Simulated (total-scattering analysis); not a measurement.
# Who sits next to whom in aqueous CoI₂, 2.0 mol/kg?

933 atoms of aqueous CoI₂, 2.0 mol/kg at 300 K were simulated by classical molecular dynamics, divalent ions of Li, Roberts, Chakravorty and Merz (J. Chem. Theory Comput. 9, 2733 (2013)); Joung-Cheatham ions (J. Phys. Chem. B 112, 9020 (2008)); SPC/E water (Berendsen, Grigera and Straatsma, J. Phys. Chem. 91, 6269 (1987)). The density is 1.42 g/cm³. All curves are averages over 12.5 ps.

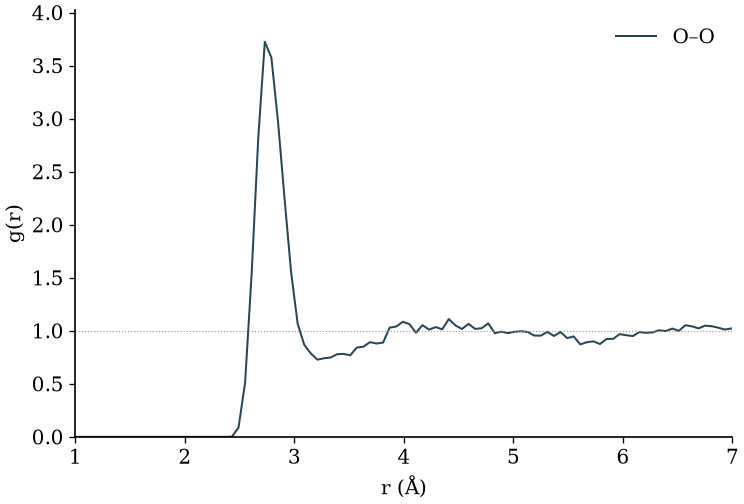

The O–O curve has its first peak at 2.75 Å and its first minimum at 3.28 Å. Counting up to there gives 4.03 O atoms around each O. g(r) doesn't fall to zero there (it stays at 0.75), so the count depends somewhat on where the shell is taken to end. Far out g(r) tends to 1, the average density: there is no long-range order. All other kinds of pairs, those with hydrogen among them, are left out.

The run (LAMMPS, dynamics of 21800 steps in all, Co11H600I22O300, 933 atoms) took 69 s on 1 thread of Arm Neoverse V2, shared host.
